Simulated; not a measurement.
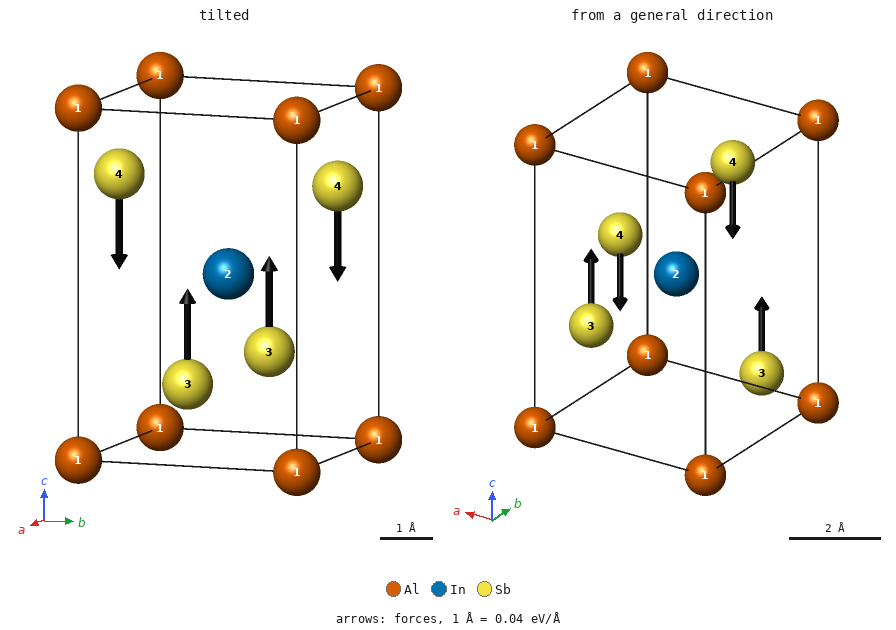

We look at a spheres-only model of the crystal slightly off an axis and from a general direction. Thin lines show the simulation cell, with boundary atoms drawn in all their periodic places. The arrows are the computed forces on the atoms.

System: AlInSb$_{2}$. The calculation used an electronic-structure code, DFT r2SCAN, scalar-relativistic, plane waves, PAW, with an energy cutoff of 500 eV, 6×6×4 k-mesh, Gaussian smearing of 0.05 eV, no spin polarisation.

Q: Has this structure been optimised to equilibrium?

A: No. The atoms still feel forces of up to about 0.056 eV/Å, above a usual threshold of 0.01 to 0.03 eV/Å.

Q: Which atom is pushed hardest?

A: Sb3 and Sb4, about 0.056 eV/Å.

The cell started as a structure listed in the Materials Project. The cell was then strained or its atoms displaced on purpose. It went into a calculation with the program.

The r2SCAN single point behind this (4 atoms in its input) took 12 s of wall time on 2 threads of Arm Neoverse V1, with a peak memory of 0.66 GiB. The host was shared with other jobs. The program was a development build.
